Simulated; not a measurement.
## Ga6HN6: geometry relaxation (part 1 of 3)

System: Ga6HN6 (slab, 13 atoms in the cell).
Method: DFT RPBE, scalar-relativistic, plane waves, PAW, spin-polarised.

The structure derives from an entry of the Crystallography Open Database. The input holds or restrains some coordinates. Forces given for the steps count only the free coordinates.

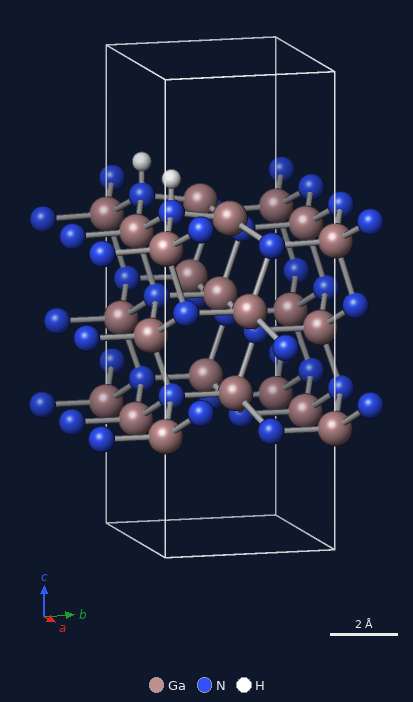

Figure 1. The starting structure (ball-and-stick view of the 2 × 1 repeat of the cell, with the vacuum cut short, seen slightly off an axis; bonded neighbours outside the cell are drawn too). An atom can appear more than once, as a periodic image.

**Input**
```yaml
crystal:
  lattice:
    - [3.2441795723, 0.0, 0.0]
    - [0.0, 5.2826138122, 0.0]
    - [0.0, 0.0, 25.5555978227]
  atoms:
    - { symbol: Ga, position: [0.0, 0.0009668939, 0.3326081455] }
    - { symbol: "N", position: [0.0, 0.6240331061, 0.3326081455] }
    - { symbol: Ga, position: [0.5, 0.5009668939, 0.3692542839] }
    - { symbol: "N", position: [0.5, 0.1240331061, 0.3692542839] }
    - { symbol: Ga, position: [0.5, 0.0009668939, 0.4425465607] }
    - { symbol: "N", position: [0.5, 0.6240331061, 0.4425465607] }
    - { symbol: Ga, position: [0.0, 0.4983153529, 0.4768280379] }
    - { symbol: "N", position: [0.0, 0.1228885536, 0.4779281328] }
    - { symbol: Ga, position: [0.0, 0.0041986838, 0.5558695087] }
    - { symbol: "N", position: [0.0, 0.6284261826, 0.5533178793] }
    - { symbol: Ga, position: [0.5, 0.4685084347, 0.5774819668] }
    - { symbol: "N", position: [0.5, 0.1233411207, 0.5876004022] }
    - { symbol: H, position: [0.5, 0.1233411207, 0.6275133796], spin: 1.0 }
basis:
  ecutwfc: 420
kpoints:
  mp_grid: { grid: [8, 5, 1] }
hamiltonian:
  xc: rpbe
scf:
  occupations: { method: gaussian, width: 0.05 }
output:
  forces: true
  eigenvalues: true
  populations: true
  write_density: true
  write_potential: true
  elf: true
  volumetric_format: npy
magnetization:
  spin_polarized: true
relax:
  adjacent_minimum: "off"
  f_tol: 0.03
  max_steps: 70
  constraints: [{ sites: [0, 1, 2, 3, 4, 5] }]
efield:
  axis: 3
  dipole_correction: true
```

Machine: 2 threads of Arm Neoverse V2, 24 GiB of memory available, shared host.

Launched with:
```bash
dft run input.yaml --threads 2 --pin off --max-ram 5120MiB --backend cpu --events-out ev --progress --plain --runs-dir out
```

**Log**
```
Engine: dft, aarch64-unknown-linux-gnu
Pseudopotentials: kind: paw
Pseudopotential: Ga, paw, valence charge 13, recommended cutoff 420 eV (normal), Ga.paw
Pseudopotential: N, paw, valence charge 5, recommended cutoff 420 eV (normal), N.paw
Pseudopotential: H, paw, valence charge 1, recommended cutoff 420 eV (normal), H.paw
Functional definition: RPBE
  parameter kappa = 0.804
  parameter beta = 0.06672455060314922
  exchange = rpbe_x(kappa = kappa, mu = beta*pi^2/3)
  correlation = pbe_c(beta = beta)
Crystal: 13 atoms, lattice volume = 437.965 Å³
Basis set: ecut = 420 eV, 8595 PW (Γ), exchange–correlation on 48×72×360 points (8 copies of the dense FFT grid, shifted against one another)
Bands: 68, of which v1, the nominal top of the filled ones, is band 55 counted from 1 (54 counted from 0)
Symmetry: 2 space group operations
k-points: 15 of 40 (time reversal used)
Non-local potential: Ga, projectors of the file, l = 0: 2, l = 1: 2, l = 2: 3, l = 3: 1
Non-local potential: N, projectors of the file, l = 0: 2, l = 1: 2, l = 2: 1
Non-local potential: H, projectors of the file, l = 0: 2, l = 1: 1
PAW form: soft (Blöchl's): semilocal exchange-correlation on the pseudo side does not see the compensation charge
PAW frozen core: Ga, regenerated for the run's functional, and the local potential with it (the file was generated under x = pbe(κ = 0.804, μ = 0.2195149727645171), c = pbe(β = 0.06672455060314922))
PAW frozen core: N, regenerated for the run's functional, and the local potential with it (the file was generated under x = pbe(κ = 0.804, μ = 0.2195149727645171), c = pbe(β = 0.06672455060314922))
PAW one-centre angular grid: Ga, 590 points (default); XC on 64 Gauss nodes
PAW one-centre angular grid: N, 110 points (default); XC on 64 Gauss nodes
PAW one-centre angular grid: H, 110 points (default); XC on 64 Gauss nodes
Initial density: superposition of atomic densities (neutral atoms: chi_scale 0, normalization atom)
Starting moments: Σ|m| = 1 μB on 1 of 13 sites
Initial wavefunctions: pseudopotential atomic-orbital guess
Functional: x = rpbe, c = pbe(β = 0.06672455060314922)
SCF iter   1: F=—  HF=-25075.032162 eV  |F-HF|=—  |Δ(HF+E_count)|=         —  Δρ=4.87e-2 (↑4.70e-2 ↓4.87e-2)  dr2=5.62e1  dr2_m=3.42e-1  M=0.056 μB ∫|m|=0.210 μB  β_m=0.30  ethr=3.10e-3  p=0.000 e·Å  D=1.08e-6 V/Å  ΔV_dip=-0.00 eV  dr2_dipole=2.96e0  V_vac-E_F(+/−)=5.76/5.76 eV  ⟨swp⟩=7.4  Hψ=8616  notcnv=0  defer=44
efield: sawtooth ramp at fractional position 0.9301 (placed from the atoms, in the widest stretch of the axis that holds none; the zero of the levels goes with the place), width 0.1000; the density the first Hamiltonian is built on has a dipole p = 0.000 e·Å; the dipole correction subtracts the counter field D = 1.08e-6 V/Å, which shifts the + side's vacuum level by -0.00 eV against the − side's; the planar-averaged density in the ramp window peaks in size at 9.5e-6 e/Å³
preconditioner: auto → Resta (q_TF=auto, 2.164 Å⁻¹)  ε∞=2.4  [insulator: Δε(μ)=0.052 eV  Ē_g=15.674 eV  σ=0.050 eV  W_gap=0.54  n_scr=60 (ndim 8)  ℏωp=18.5 eV  f_vac=0.607  D(μ)=2.06/eV (n_scr^D=6)  ε∞_Penn≈2.4  vacuum switching on, ρ_ref=1.8e-2 e/Å³]
spin=Collinear: Resta preconditioning applied to the charge; magnetization (m = ρ↑ − ρ↓) channel mixes plain (no charge-response kernel on spin).
SCF iter   2: F=—  HF=-25063.932843 eV  |F-HF|=—  |Δ(HF+E_count)|=    1.11e1  Δρ=2.41e-2 (↑2.14e-2 ↓2.41e-2)  dr2=4.69e1  dr2_m=1.77e-1  M=0.011 μB ∫|m|=0.219 μB  β_m=0.30  ethr=3.10e-3  p=0.513 e·Å  D=2.12e-1 V/Å  ΔV_dip=-5.41 eV  dr2_dipole=1.87e1  V_vac-E_F(+/−)=2.14/7.56 eV  ⟨swp⟩=4.4  Hψ=4827  notcnv=0  defer=210  κ⁻¹=1.0e0(r=1)
preconditioner: auto → LDOS  [metal: Δε(μ)=0.029 eV  Ē_g=15.184 eV  σ=0.050 eV  W_gap=0.30  n_scr=60 (ndim 8)  ℏωp=18.5 eV  f_vac=0.612  D(μ)=8.20/eV (n_scr^D=36)]
spin=Collinear: LDOS preconditioning applied to the charge; magnetization (m = ρ↑ − ρ↓) channel mixes plain (no charge-response kernel on spin).
SCF iter   3: F=—  HF=-25063.079001 eV  |F-HF|=—  |Δ(HF+E_count)|=   8.54e-1  Δρ=1.89e-2 (↑1.78e-2 ↓1.89e-2)  dr2=7.92e0  dr2_m=9.74e-2  M=0.022 μB ∫|m|=0.137 μB  β_m=0.30  ethr=3.10e-3  p=0.199 e·Å  D=8.24e-2 V/Å  ΔV_dip=-2.10 eV  dr2_dipole=3.63e-1  V_vac-E_F(+/−)=3.33/5.44 eV  ⟨swp⟩=3.2  Hψ=3241  notcnv=0  defer=222  κ⁻¹=3.7e-2(r=2)
SCF iter   4: F=—  HF=-25061.803434 eV  |F-HF|=—  |Δ(HF+E_count)|=    1.28e0  Δρ=9.78e-3 (↑8.71e-3 ↓9.78e-3)  dr2=1.43e0  dr2_m=5.20e-2  M=0.055 μB ∫|m|=0.137 μB  β_m=0.30  ethr=3.10e-3  p=0.290 e·Å  D=1.20e-1 V/Å  ΔV_dip=-3.06 eV  dr2_dipole=3.66e-1  V_vac-E_F(+/−)=2.47/5.53 eV  ⟨swp⟩=2.8  Hψ=3128  notcnv=0  defer=214  κ⁻¹=1.5e-3(r=3)
SCF iter   5: F=—  HF=-25061.774069 eV  |F-HF|=—  |Δ(HF+E_count)|=   2.94e-2  Δρ=5.22e-3 (↑5.14e-3 ↓5.22e-3)  dr2=1.66e0  dr2_m=3.05e-2  M=0.042 μB ∫|m|=0.104 μB  β_m=0.30  ethr=1.32e-3  p=0.139 e·Å  D=5.75e-2 V/Å  ΔV_dip=-1.47 eV  dr2_dipole=6.17e-1  V_vac-E_F(+/−)=2.62/4.09 eV  ⟨swp⟩=2.6  Hψ=2838  notcnv=0  defer=242  κ⁻¹=1.2e-3(r=4)
SCF iter   6: F=—  HF=-25061.730081 eV  |F-HF|=—  |Δ(HF+E_count)|=   4.40e-2  Δρ=3.32e-3 (↑3.03e-3 ↓3.32e-3)  dr2=9.84e-2  dr2_m=1.75e-2  M=0.083 μB ∫|m|=0.121 μB  β_m=0.30  ethr=1.32e-3  p=0.193 e·Å  D=7.99e-2 V/Å  ΔV_dip=-2.04 eV  dr2_dipole=7.72e-3  V_vac-E_F(+/−)=2.52/4.56 eV  ⟨swp⟩=2.5  Hψ=2062  notcnv=0  defer=238  κ⁻¹=7.9e-5(r=5)
SCF iter   7: F=—  HF=-25061.752565 eV  |F-HF|=—  |Δ(HF+E_count)|=   2.25e-2  Δρ=2.04e-3 (↑2.04e-3 ↓2.01e-3)  dr2=6.80e-2  dr2_m=9.86e-3  M=0.102 μB ∫|m|=0.131 μB  β_m=0.30  ethr=9.02e-5  p=0.165 e·Å  D=6.81e-2 V/Å  ΔV_dip=-1.74 eV  dr2_dipole=5.26e-3  V_vac-E_F(+/−)=2.57/4.31 eV  ⟨swp⟩=2.8  Hψ=2880  notcnv=0  defer=214  κ⁻¹=1.9e-5(r=6)
SCF iter   8: F=—  HF=-25061.762092 eV  |F-HF|=—  |Δ(HF+E_count)|=   9.53e-3  Δρ=1.44e-3 (↑1.44e-3 ↓1.32e-3)  dr2=6.27e-2  dr2_m=6.26e-3  M=0.151 μB ∫|m|=0.170 μB  β_m=1.20  ethr=6.24e-5  p=0.163 e·Å  D=6.75e-2 V/Å  ΔV_dip=-1.72 eV  dr2_dipole=3.83e-2  V_vac-E_F(+/−)=2.58/4.31 eV  ⟨swp⟩=2.7  Hψ=2577  notcnv=0  defer=211
Mixer restart at iter 8: flushing history
spin-set hold released at iteration 8 (site moments contracting): the magnetisation degrees of freedom join the quasi-Newton model from the next iteration; the mixer history was flushed
SCF iter   9: F=—  HF=-25061.778212 eV  |F-HF|=—  |Δ(HF+E_count)|=   1.61e-2  Δρ=6.93e-4 (↑6.91e-4 ↓6.93e-4)  dr2=2.01e-2  dr2_m=1.08e-3  M=0.249 μB ∫|m|=0.256 μB  β_m=0.35  ethr=5.76e-5  p=0.158 e·Å  D=6.51e-2 V/Å  ΔV_dip=-1.66 eV  dr2_dipole=1.14e-2  V_vac-E_F(+/−)=2.59/4.25 eV  ⟨swp⟩=2.4  Hψ=3668  notcnv=0  defer=211
density mixer auto → msr1: a metal under ldos (density of states about μ 0.41 of a free-electron gas's, 60 screened modes)
SCF iter  10: F=—  HF=-25061.782019 eV  |F-HF|=—  |Δ(HF+E_count)|=   3.81e-3  Δρ=7.08e-4 (↑7.05e-4 ↓7.08e-4)  dr2=8.31e-3  dr2_m=1.57e-3  M=0.323 μB ∫|m|=0.339 μB  β_m=0.68  ethr=1.84e-5  p=0.149 e·Å  D=6.16e-2 V/Å  ΔV_dip=-1.57 eV  dr2_dipole=4.23e-3  V_vac-E_F(+/−)=2.61/4.18 eV  ⟨swp⟩=2.1  Hψ=3888  notcnv=0  defer=215
SCF iter  11: F=—  HF=-25061.793611 eV  |F-HF|=—  |Δ(HF+E_count)|=   1.16e-2  Δρ=8.45e-4 (↑8.45e-4 ↓4.63e-4)  dr2=2.96e-2  dr2_m=1.33e-3  M=0.498 μB ∫|m|=0.522 μB  β_m=0.84  ethr=7.62e-6  p=0.132 e·Å  D=5.47e-2 V/Å  ΔV_dip=-1.40 eV  dr2_dipole=1.33e-2  V_vac-E_F(+/−)=2.71/4.11 eV  ⟨swp⟩=2.7  Hψ=3734  notcnv=0  defer=215  recentre
SCF iter  12: F=—  HF=-25061.791515 eV  |F-HF|=—  |Δ(HF+E_count)|=   2.10e-3  Δρ=8.34e-4 (↑8.34e-4 ↓5.22e-4)  dr2=2.18e-2  dr2_m=1.43e-3  M=0.485 μB ∫|m|=0.504 μB  β_m=0.92  ethr=7.62e-6  p=0.133 e·Å  D=5.49e-2 V/Å  ΔV_dip=-1.40 eV  dr2_dipole=9.83e-3  V_vac-E_F(+/−)=2.70/4.10 eV  ⟨swp⟩=1.9  Hψ=2328  notcnv=0  defer=217
SCF iter  13: F=—  HF=-25061.792822 eV  |F-HF|=—  |Δ(HF+E_count)|=   1.31e-3  Δρ=8.72e-4 (↑8.72e-4 ↓4.60e-4)  dr2=3.03e-2  dr2_m=1.32e-3  M=0.494 μB ∫|m|=0.514 μB  β_m=0.96  ethr=7.62e-6  p=0.131 e·Å  D=5.41e-2 V/Å  ΔV_dip=-1.38 eV  dr2_dipole=1.30e-2  V_vac-E_F(+/−)=2.72/4.10 eV  ⟨swp⟩=2.0  Hψ=2354  notcnv=0  defer=217
SCF iter  14: F=—  HF=-25061.794545 eV  |F-HF|=—  |Δ(HF+E_count)|=   1.72e-3  Δρ=8.56e-4 (↑8.56e-4 ↓3.41e-4)  dr2=3.73e-2  dr2_m=1.07e-3  M=0.499 μB ∫|m|=0.524 μB  β_m=0.30  ethr=7.62e-6  p=0.130 e·Å  D=5.38e-2 V/Å  ΔV_dip=-1.37 eV  dr2_dipole=1.61e-2  V_vac-E_F(+/−)=2.74/4.11 eV  ⟨swp⟩=1.9  Hψ=2032  notcnv=0  defer=217
SCF iter  15: F=-25061.714441 eV  HF=-25061.797186 eV  |F-HF|=8.27e-2  |Δ(HF+E_count)|=   2.64e-3  Δρ=8.43e-4 (↑8.43e-4 ↓3.25e-4)  dr2=6.09e-2  dr2_m=7.20e-4  M=0.505 μB ∫|m|=0.542 μB  β_m=0.69  ethr=7.62e-6  p=0.129 e·Å  D=5.35e-2 V/Å  ΔV_dip=-1.37 eV  dr2_dipole=2.69e-2  V_vac-E_F(+/−)=2.77/4.14 eV  ⟨swp⟩=2.2  Hψ=2511  notcnv=0  defer=215
SCF iter  16: F=-25061.757361 eV  HF=-25061.795124 eV  |F-HF|=3.78e-2  |Δ(HF+E_count)|=   2.06e-3  Δρ=7.58e-4 (↑7.58e-4 ↓3.66e-4)  dr2=2.99e-2  dr2_m=8.00e-4  M=0.500 μB ∫|m|=0.527 μB  β_m=0.85  ethr=7.62e-6  p=0.127 e·Å  D=5.26e-2 V/Å  ΔV_dip=-1.34 eV  dr2_dipole=1.21e-2  V_vac-E_F(+/−)=2.75/4.09 eV  ⟨swp⟩=2.0  Hψ=2335  notcnv=0  defer=215
SCF iter  17: F=-25061.783591 eV  HF=-25061.793422 eV  |F-HF|=9.83e-3  |Δ(HF+E_count)|=   1.70e-3  Δρ=6.06e-4 (↑6.06e-4 ↓4.60e-4)  dr2=9.77e-3  dr2_m=8.57e-4  M=0.497 μB ∫|m|=0.519 μB  β_m=0.38  ethr=7.62e-6  p=0.126 e·Å  D=5.21e-2 V/Å  ΔV_dip=-1.33 eV  dr2_dipole=3.54e-3  V_vac-E_F(+/−)=2.73/4.06 eV  ⟨swp⟩=1.7  Hψ=2085  notcnv=0  defer=215
SCF iter  18: F=-25061.794694 eV  HF=-25061.794356 eV  |F-HF|=3.39e-4  |Δ(HF+E_count)|=   9.34e-4  Δρ=4.05e-4 (↑3.32e-4 ↓4.05e-4)  dr2=1.16e-3  dr2_m=3.95e-4  M=0.497 μB ∫|m|=0.520 μB  β_m=0.76  ethr=7.62e-6  p=0.122 e·Å  D=5.04e-2 V/Å  ΔV_dip=-1.29 eV  dr2_dipole=1.21e-5  V_vac-E_F(+/−)=2.73/4.02 eV  ⟨swp⟩=1.9  Hψ=2235  notcnv=0  defer=222
SCF iter  19: F=-25061.793362 eV  HF=-25061.795135 eV  |F-HF|=1.77e-3  |Δ(HF+E_count)|=   7.80e-4  Δρ=1.85e-4 (↑1.85e-4 ↓1.78e-4)  dr2=1.66e-3  dr2_m=4.49e-5  M=0.500 μB ∫|m|=0.532 μB  β_m=0.76  ethr=1.07e-6  p=0.120 e·Å  D=4.97e-2 V/Å  ΔV_dip=-1.27 eV  dr2_dipole=6.03e-4  V_vac-E_F(+/−)=2.76/4.03 eV  ⟨swp⟩=2.5  Hψ=3701  notcnv=0  defer=222
SCF iter  20: F=-25061.795003 eV  HF=-25061.795399 eV  |F-HF|=3.96e-4  |Δ(HF+E_count)|=   2.64e-4  Δρ=8.61e-5 (↑8.11e-5 ↓8.61e-5)  dr2=4.16e-4  dr2_m=2.22e-6  M=0.500 μB ∫|m|=0.530 μB  β_m=0.71  ethr=1.07e-6  p=0.124 e·Å  D=5.12e-2 V/Å  ΔV_dip=-1.31 eV  dr2_dipole=1.17e-4  V_vac-E_F(+/−)=2.75/4.05 eV  ⟨swp⟩=2.0  Hψ=2474  notcnv=0  defer=224
SCF iter  21: F=-25061.794927 eV  HF=-25061.795460 eV  |F-HF|=5.34e-4  |Δ(HF+E_count)|=   6.08e-5  Δρ=5.57e-5 (↑5.57e-5 ↓4.03e-5)  dr2=4.05e-4  dr2_m=1.22e-6  M=0.500 μB ∫|m|=0.530 μB  β_m=0.70  ethr=3.82e-7  p=0.125 e·Å  D=5.15e-2 V/Å  ΔV_dip=-1.32 eV  dr2_dipole=1.78e-4  V_vac-E_F(+/−)=2.74/4.05 eV  ⟨swp⟩=2.0  Hψ=2329  notcnv=0  defer=224
SCF iter  22: F=-25061.795354 eV  HF=-25061.795449 eV  |F-HF|=9.55e-5  |Δ(HF+E_count)|=   1.09e-5  Δρ=2.68e-5 (↑2.68e-5 ↓2.11e-5)  dr2=7.28e-5  dr2_m=7.83e-7  M=0.500 μB ∫|m|=0.529 μB  β_m=0.70  ethr=3.71e-7  p=0.124 e·Å  D=5.14e-2 V/Å  ΔV_dip=-1.31 eV  dr2_dipole=3.31e-5  V_vac-E_F(+/−)=2.73/4.05 eV  ⟨swp⟩=1.5  Hψ=1846  notcnv=0  defer=224
SCF iter  23: F=-25061.795446 eV  HF=-25061.795447 eV  |F-HF|=1.10e-6  |Δ(HF+E_count)|=   2.23e-6  Δρ=1.24e-5 (↑1.13e-5 ↓1.24e-5)  dr2=3.21e-6  dr2_m=2.62e-7  M=0.500 μB ∫|m|=0.529 μB  β_m=0.65  ethr=2.06e-8  p=0.124 e·Å  D=5.13e-2 V/Å  ΔV_dip=-1.31 eV  dr2_dipole=1.56e-9  V_vac-E_F(+/−)=2.73/4.04 eV  ⟨swp⟩=25.0  Hψ=23002  notcnv=0
SCF iter  24: F=-25061.795448 eV  HF=-25061.795448 eV  |F-HF|=1.78e-7  |Δ(HF+E_count)|=   9.93e-7  Δρ=4.93e-6 (↑4.70e-6 ↓4.93e-6)  dr2=8.57e-7  dr2_m=3.56e-8  M=0.500 μB ∫|m|=0.530 μB  β_m=0.62  ethr=2.95e-9  p=0.124 e·Å  D=5.13e-2 V/Å  ΔV_dip=-1.31 eV  dr2_dipole=1.78e-7  V_vac-E_F(+/−)=2.73/4.04 eV  ⟨swp⟩=14.8  Hψ=18952  notcnv=0
SCF iter  25: F=-25061.795449 eV  HF=-25061.795448 eV  |F-HF|=8.49e-8  |Δ(HF+E_count)|=   4.32e-7  Δρ=2.70e-6 (↑2.70e-6 ↓2.37e-6)  dr2=1.74e-7  dr2_m=1.32e-8  M=0.500 μB ∫|m|=0.530 μB  ethr=7.86e-10  p=0.124 e·Å  D=5.12e-2 V/Å  ΔV_dip=-1.31 eV  dr2_dipole=1.65e-8  V_vac-E_F(+/−)=2.73/4.04 eV  ⟨swp⟩=12.8  Hψ=16599  notcnv=0
at 1 of the mixer's solves, the last at iteration 14, it left a direction of its history that read negative out of its fit and stepped the other way along it
SCF 1 converged in 25 iterations: F = -25061.795449 eV  dr2 = 1.74e-7
  greatest PAW one-centre occupation: 0.996 electrons in one spin orbital (limit 2), on the Ga atom at site 2 (counted from 0), in its partial waves of l = 2
relax step   1: F+E_penalty+E_count = -25061.79544856 eV  Δ(F+E_penalty+E_count) = +0.000e0 eV  max|allowed force component| = 3.214e0 eV/Å  Δτ_max = 0.0000 Å  (25 SCF iters, dr2 threshold 2.25e-5 eV, accepted)
Initial density: handed on by an earlier stage of this run
Starting moments: Σ|m| = 1 μB on 1 of 13 sites; this step starts from the density that it was given
Initial wavefunctions: those handed on with the density
iter 1 solved again at ethr=5.11e-4 eV; its pass at ethr=3.10e-3 eV (dr2=5.57e-1 eV) is discarded
```

Run time: the RPBE relaxation behind this (13 atoms in its input) took 10 min of wall time on 2 threads of Arm Neoverse V2. The machine was shared with other jobs. The program was a development build.
